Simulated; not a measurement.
GeSiC₂: band-structure calculation

The run: band-structure calculation of GeSiC₂ (P3m1, 8 atoms in the cell). Method and program: DFT PBE, scalar-relativistic, plane waves, PAW, no spin polarisation.

The structure was made by a generator, so it may or may not be a known phase.

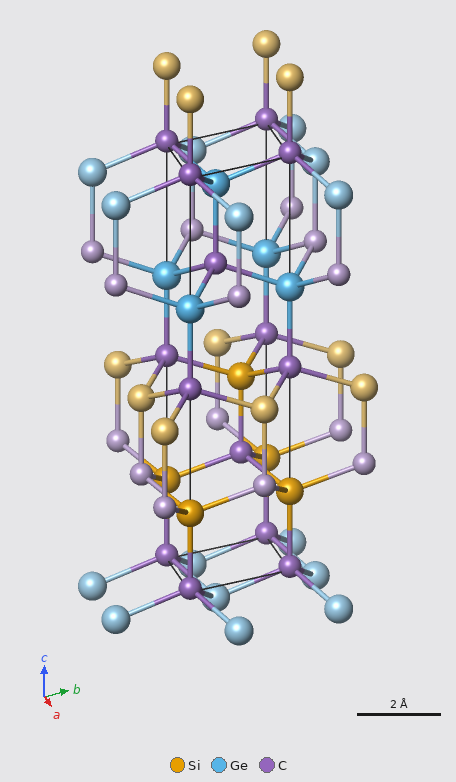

The structure as given in the input (ball-and-stick view of the cell of the calculation, seen slightly off an axis; neighbours outside the cell are drawn fainter). An atom can appear more than once, as a periodic image.

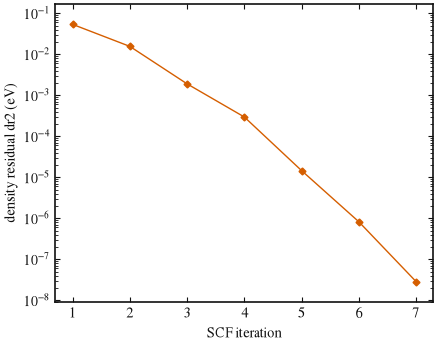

Convergence of the self-consistent field: density residual dr2 against the SCF iteration. The residual falls at every step.

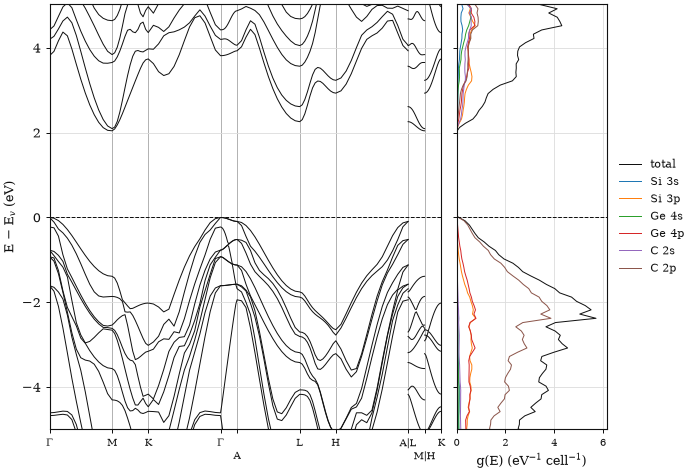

Band structure along Γ–M–K–Γ–A–L–H–A|L–M|H–K and density of states (projected on Löwdin-orthogonalised atomic shells), with energies from the valence-band top. There is a gap of 2.04 eV on this path, indirect, from Γ to M.

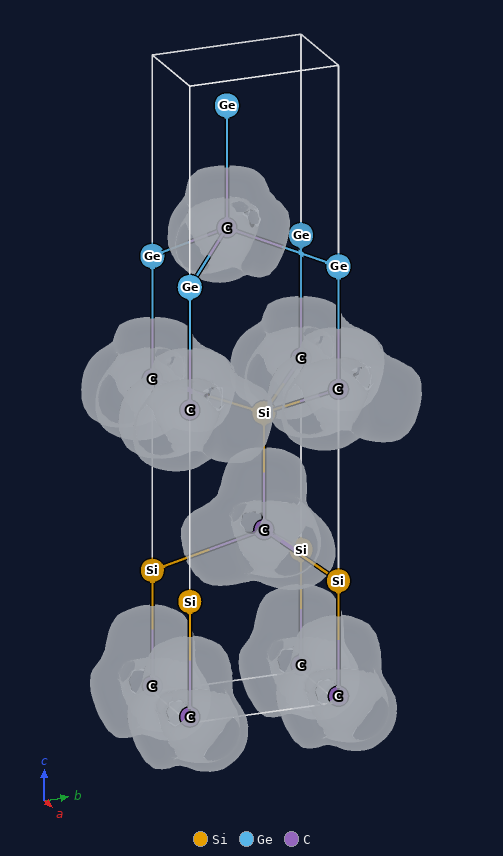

Isosurface of the ELF at 0.7 (grey), seen slightly off an axis. Core shells and regions of very low density are left out. Sticks mark near contacts. The outline is the cell set on symmetry axes. Ge–C (1.96 Å): the ELF is about 0.70 at the midpoint. In a PAW calculation such maps are meaningful between the atoms, not at the nuclei.

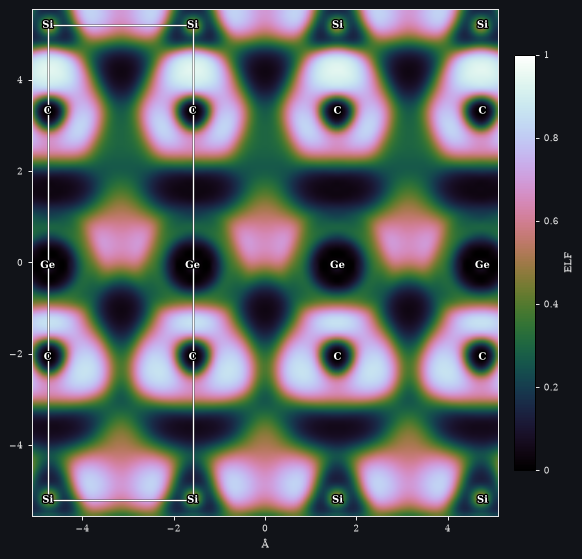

Electron localisation function on the (100) plane of the conventional cell. Atoms in the plane: Si, Ge and C. Ge–C (2.01 Å): the ELF is about 0.70 at the midpoint.

These pictures come from the run below.

### Input
```yaml
crystal:
  lattice:
    - [3.1735443063, 0.0, 0.0]
    - [-1.5867721532, 2.7483699893, 0.0]
    - [0.0, 0.0, 10.4008036249]
  atoms:
    - { symbol: Si, position: [0.3333333333, 0.6666666667, 0.4329807669] }
    - { symbol: Si, position: [0.0, 0.0, 0.1908848229] }
    - { symbol: Ge, position: [0.6666666667, 0.3333333333, 0.9425206355] }
    - { symbol: Ge, position: [0.0, 0.0, 0.6845371739] }
    - { symbol: C, position: [0.6666666667, 0.3333333333, 0.7505937059] }
    - { symbol: C, position: [0.3333333333, 0.6666666667, 0.2493908178] }
    - { symbol: C, position: [0.0, 0.0, 0.4914723001] }
    - { symbol: C, position: [0.0, 0.0, 0.0096177168] }
basis:
  ecutwfc: 420
kpoints:
  mp_grid: { grid: [12, 12, 4] }
  band_path:
    path:
      - [[0.0, 0.0, 0.0], [0.5, 0.0, 0.0], [0.33333333, 0.33333333, 0.0], [0.0, 0.0, 0.0], [0.0, 0.0, 0.5], [0.5, 0.0, 0.5], [0.33333333, 0.33333333, 0.5], [0.0, 0.0, 0.5]]
      - [[0.5, 0.0, 0.5], [0.5, 0.0, 0.0]]
      - [[0.33333333, 0.33333333, 0.5], [0.33333333, 0.33333333, 0.0]]
    npoints: 14
hamiltonian:
  xc: pbe
scf:
  occupations: { method: gaussian, width: 0.02 }
  n_extra_bands: 20
output:
  forces: true
  stress: true
  eigenvalues: true
  populations: true
  dos: { projected: true, de: 0.02, nscf_kmesh: { grid: [18, 18, 6] } }
  bader: true
  write_density: true
  write_potential: true
  elf: true
  volumetric_format: npy
```

Launched with:
```bash
dft run input.yaml --threads 1 --pin off --max-ram 2560MiB --backend cpu --events-out ev --progress --plain --runs-dir out
```

### What the program printed
```
scf.n_extra_bands = 20 over 26 filled bands (N_el = 52.0): the run solves 46 bands
Engine: dft, x86_64-unknown-linux-gnu
Pseudopotentials: kind: paw
Pseudopotential: Si, paw, valence charge 4, recommended cutoff 420 eV (normal), Si.paw
Pseudopotential: Ge, paw, valence charge 14, recommended cutoff 420 eV (normal), Ge.paw
Pseudopotential: C, paw, valence charge 4, recommended cutoff 420 eV (normal), C.paw
Functional definition: PBE
  parameter kappa = 0.804
  parameter beta = 0.06672455060314922
  exchange = pbe_x(kappa = kappa, mu = beta*pi^2/3)
  correlation = pbe_c(beta = beta)
Crystal: 8 atoms, lattice volume = 90.717 Å³
Basis set: ecut = 420 eV, 1787 PW (Γ), exchange–correlation on 48×48×144 points (8 copies of the dense FFT grid, shifted against one another)
Bands: 46, of which v1, the nominal top of the filled ones, is band 26 counted from 1 (25 counted from 0)
Symmetry: 6 space group operations
Space group: P3m1 (ITA 156), of the structure as read, at distance tolerance 4.5e-5 Å
k-points: 69 of 576 (time reversal used)
Non-local potential: Si, projectors of the file, l = 0: 2, l = 1: 2, l = 2: 2
Non-local potential: Ge, projectors of the file, l = 0: 2, l = 1: 2, l = 2: 3, l = 3: 1
Non-local potential: C, projectors of the file, l = 0: 2, l = 1: 2, l = 2: 1
PAW form: soft (Blöchl's): semilocal exchange-correlation on the pseudo side does not see the compensation charge
PAW one-centre angular grid: Si, 110 points (default); XC on 64 Gauss nodes
PAW one-centre angular grid: Ge, 590 points (default); XC on 64 Gauss nodes
PAW one-centre angular grid: C, 110 points (default); XC on 64 Gauss nodes
Initial density: superposition of atomic densities (neutral atoms: chi_scale 0, normalization atom), corrected by the library's trained network
Initial wavefunctions: pseudopotential atomic-orbital guess
Functional: x = pbe(κ = 0.804, μ = 0.2195149727645171), c = pbe(β = 0.06672455060314922)
SCF iter   1: F=—  HF=-10864.263598 eV  |F-HF|=—  |Δ(HF+E_count)|=         —  Δρ=3.82e-3  dr2=5.34e-2  ethr=1.77e-3  ⟨swp⟩=5.3  Hψ=13612  notcnv=0  defer=283
preconditioner: auto → Resta (q_TF=auto, 2.487 Å⁻¹)  ε∞=2.7  [insulator: Δε(μ)=2.117 eV  Ē_g=21.498 eV  σ=0.020 eV  W_gap=1.00  n_scr=26 (ndim 8)  ℏωp=28.1 eV  f_vac=0.000  D(μ)=0.00/eV (n_scr^D=0)  ε∞_Penn≈2.7]
SCF iter   2: F=—  HF=-10864.256598 eV  |F-HF|=—  |Δ(HF+E_count)|=   7.00e-3  Δρ=2.09e-3  dr2=1.55e-2  ethr=1.03e-4  ⟨swp⟩=1.2  Hψ=3752  notcnv=0  defer=782
SCF iter   3: F=—  HF=-10864.254324 eV  |F-HF|=—  |Δ(HF+E_count)|=   2.27e-3  Δρ=9.99e-4  dr2=1.89e-3  ethr=2.97e-5  ⟨swp⟩=2.0  Hψ=4448  notcnv=0  defer=943
SCF iter   4: F=—  HF=-10864.253370 eV  |F-HF|=—  |Δ(HF+E_count)|=   9.54e-4  Δρ=3.95e-4  dr2=2.94e-4  ethr=3.63e-6  ⟨swp⟩=2.0  Hψ=4370  notcnv=0  defer=943
SCF iter   5: F=—  HF=-10864.253298 eV  |F-HF|=—  |Δ(HF+E_count)|=   7.20e-5  Δρ=1.23e-4  dr2=1.45e-5  ethr=5.66e-7  ⟨swp⟩=2.0  Hψ=4018  notcnv=0  defer=943
SCF iter   6: F=—  HF=-10864.253312 eV  |F-HF|=—  |Δ(HF+E_count)|=   1.37e-5  Δρ=2.91e-5  dr2=8.20e-7  ethr=2.78e-8  ⟨swp⟩=2.3  Hψ=4467  notcnv=0  defer=949
SCF iter   7: F=-10864.253311 eV  HF=-10864.253311 eV  |F-HF|=4.69e-8  |Δ(HF+E_count)|=   2.49e-7  Δρ=5.93e-6  dr2=2.85e-8  ethr=1.92e-10  ⟨swp⟩=14.5  Hψ=23152  notcnv=0
SCF 1 converged in 7 iterations: F = -10864.253311 eV  dr2 = 2.85e-8
  greatest PAW one-centre occupation: 0.998 electrons in one spin orbital (limit 2), on the Ge atom at site 2 (counted from 0), in its partial waves of l = 2
NSCF: frozen V_eff on 129 k-points
NSCF: frozen V_eff on 202 k-points
SCF converged after 7 iterations
Free energy (F): -10864.253311 eV
Harris-Foulkes:  -10864.253311 eV  (|F-HF|=4.69e-8)
Internal energy: -10864.253311 eV  (E = F + TS)
E sigma→0 (E₀):  -10864.253311 eV
Fermi energy:    11.402543 eV
--- Per-component energies (eV) ---
  E_band       = -140.423983
  E_kinetic    = 670.412076
  E_local      = -6622.315438  (includes V_loc(G=0)·N_el)
  E_nonlocal   = 999.464862
  E_hartree    = 2972.372549
  E_xc         = -457.668944
  E_vxc        = -466.727568  (∫ρ·V_xc dr)
  E_paw        = -5467.087743  (= ΣΔE_a)
  E_vpaw       = -666.015531  (= ΣTr[D̂ρ^β])
  E_aug_tail   = 0.000405  (compensation charges beyond the density's cutoff)
  E_ewald      = -2959.431078
  E_smearing   = -0.000000  (= −TS)
  E_closure    = -0.000000  (closes the sum)
  Σ components = -10864.253311   (vs F -10864.253311, Δ=0.00e0)
--- Forces (eV/Å), atoms counted from 1 ---
  atom   1  Si     0.00000000    -0.00000000    -0.00417626
  atom   2  Si    -0.00000000     0.00000000     0.00001268
  atom   3  Ge     0.00000000     0.00000000     0.00479779
  atom   4  Ge    -0.00000000    -0.00000000     0.00151061
  atom   5  C     -0.00000000     0.00000000    -0.00228047
  atom   6  C     -0.00000000    -0.00000000     0.00166517
  atom   7  C      0.00000000     0.00000000     0.00208396
  atom   8  C     -0.00000000    -0.00000000    -0.00361463
  max |Σ_I F_I| component: 1.16e-6 eV/Å
--- Stress (GPa, compression-positive) ---
       -0.028518      -0.000000       0.000000
       -0.000000      -0.028518       0.000000
        0.000000       0.000000      -0.001514
  P = ⅓ Tr σ = -0.0195 GPa (-0.195 kbar)
--- Band table (eV; the first three rows and the last of 69) ---
  k-point 0: bands = ["-13.7368", "-13.7159", "-13.7155", "-13.7155", "-13.6985", "-13.6985", "-13.6363", "-13.6363", "-13.6130", "-13.6130", "-5.2187", "-4.0725", "-4.0239", "-1.7382", "1.5526", "5.7082", "5.7738", "8.7725", "8.7725", "9.4542", "9.4542", "9.6108", "9.6108", "10.1561", "10.3805", "10.3805", "14.1955", "14.5801", "14.8046", "15.4499", "16.4339", "16.4339", "16.8572", "17.0804", "17.0804", "17.6780", "17.6780", "18.2675", "18.2675", "18.3486", "18.4124", "20.2911", "22.3803", "22.3803", "23.2308", "23.8141"]
  k-point 1: bands = ["-13.7368", "-13.7159", "-13.7155", "-13.7155", "-13.6985", "-13.6985", "-13.6363", "-13.6363", "-13.6130", "-13.6130", "-5.1518", "-4.5320", "-3.4486", "-2.0461", "1.9892", "4.3330", "7.1861", "8.7882", "8.7882", "9.3336", "9.3336", "9.6890", "9.7550", "9.7550", "10.3395", "10.3395", "14.2349", "14.5584", "14.9814", "15.5863", "16.4658", "16.4658", "16.7231", "17.0989", "17.0989", "17.6519", "17.6519", "17.7574", "18.1996", "18.1996", "18.9807", "20.1732", "22.5554", "22.5554", "23.3712", "23.8881"]
  k-point 2: bands = ["-13.7368", "-13.7159", "-13.7155", "-13.7155", "-13.6985", "-13.6985", "-13.6363", "-13.6363", "-13.6130", "-13.6130", "-5.0211", "-4.8032", "-2.9242", "-2.5381", "2.8521", "3.2067", "8.4391", "8.7008", "8.8062", "8.8062", "9.2593", "9.2593", "9.8615", "9.8615", "10.2872", "10.2872", "14.3114", "14.4423", "15.2560", "15.7437", "16.4996", "16.4996", "16.5223", "17.1180", "17.1180", "17.4630", "17.6268", "17.6268", "18.1296", "18.1296", "19.2852", "20.0165", "22.7676", "22.7676", "23.6700", "23.6946"]
  k-point 68: bands = ["-13.7415", "-13.7124", "-13.6957", "-13.6832", "-13.6634", "-13.6532", "-13.6357", "-13.6338", "-13.6241", "-13.6196", "-0.8040", "-0.7022", "-0.5859", "-0.5608", "2.2468", "2.3589", "2.8376", "3.0985", "4.3655", "4.6683", "5.3036", "5.3137", "7.1696", "7.4726", "7.6079", "7.7344", "13.3126", "13.6155", "15.7081", "16.6814", "16.8196", "16.8362", "17.6953", "18.5715", "19.1610", "19.4047", "19.4699", "19.8379", "20.6416", "21.2404", "21.7017", "21.7141", "21.7657", "22.0203", "23.1200", "23.1730"]
--- Löwdin populations: 8 sites ---
  site symbol       q [e]
     0     Si      2.9824
     1     Si      2.9601
     2     Ge     13.1266
     3     Ge     13.1254
     4      C      4.8429
     5      C      4.9583
     6      C      4.9114
     7      C      4.8730
  spilling = 0.004229 (of n_electrons = 52.000000)
--- Bader charges: 8 sites ---
  site symbol  charge [e]  shift [e]
     0     Si      2.6980     0.0165
     1     Si      2.7184     0.0164
     2     Ge      1.4551     0.0144
     3     Ge      1.4593     0.0146
     4      C     -1.4649     0.0151
     5      C     -2.6961     0.0164
     6      C     -2.3779     0.0099
     7      C     -1.7919     0.0074
  estimated error of the sums over rays = 6.5e-4 e
```

### File bader_charges.tsv
```
# site	symbol	x_ang	y_ang	z_ang	partial_charge_e	electrons	volume_ang3	relative_density_drop	shared_charge_e	partial_wave_shift_e
# quadrature_error_electrons = 6.5e-4
0	Si	0.0000	1.8322	4.5033	2.69800	11.30200	5.20	-	2.69800	0.01654
1	Si	0.0000	0.0000	1.9854	2.71836	11.28164	5.01	-	2.71836	0.01640
2	Ge	1.5868	0.9161	9.8030	1.45510	30.54490	10.76	-	1.45510	0.01441
3	Ge	0.0000	0.0000	7.1197	1.45934	30.54066	10.60	-	1.45934	0.01461
4	C	1.5868	0.9161	7.8068	-1.46486	7.46486	12.76	-	-1.46486	0.01505
5	C	0.0000	1.8322	2.5939	-2.69614	8.69614	16.91	-	-2.69614	0.01640
6	C	0.0000	0.0000	5.1117	-2.37794	8.37794	16.03	-	-2.37794	0.00993
7	C	0.0000	0.0000	0.1000	-1.79186	7.79186	13.44	-	-1.79186	0.00736
```

### File populations.tsv
```
# site	symbol	l	j	q
# orbitals = lowdin
# n_electrons = 52.000000
# spilling = 0.004229
0	Si	0_3S	-	0.942843
0	Si	1_3P	-	2.039544
1	Si	0_3S	-	0.934751
1	Si	1_3P	-	2.025337
2	Ge	0_4S	-	1.052215
2	Ge	1_4P	-	2.081410
2	Ge	2_3D	-	9.993022
3	Ge	0_4S	-	1.050172
3	Ge	1_4P	-	2.082108
3	Ge	2_3D	-	9.993082
4	C	0_2S	-	1.190504
4	C	1_2P	-	3.652429
5	C	0_2S	-	1.182530
5	C	1_2P	-	3.775776
6	C	0_2S	-	1.189778
6	C	1_2P	-	3.721586
7	C	0_2S	-	1.177801
7	C	1_2P	-	3.695228
```

### Key numbers

| quantity | value |
| --- | --- |
| outcome | converged |
| space group (tolerance 0.01 Å) | P3m1 (156) |
| electrons treated | 52 |
| free energy | −10864.2533 eV |
| Fermi energy | 11.403 eV |
| gap on the k-point mesh | 2.04 eV |
| gap on the band path | 2.04 eV |
| pressure | −0.02 GPa |
| largest force (length of the vector) | 0.005 eV/Å |
| hardware | 1 thread of Intel Xeon @ 2.50GHz (Skylake/Cascade Lake), 189 GiB of memory available, shared host |
| wall time | 6.7 min |
| peak memory | 0.73 GiB |
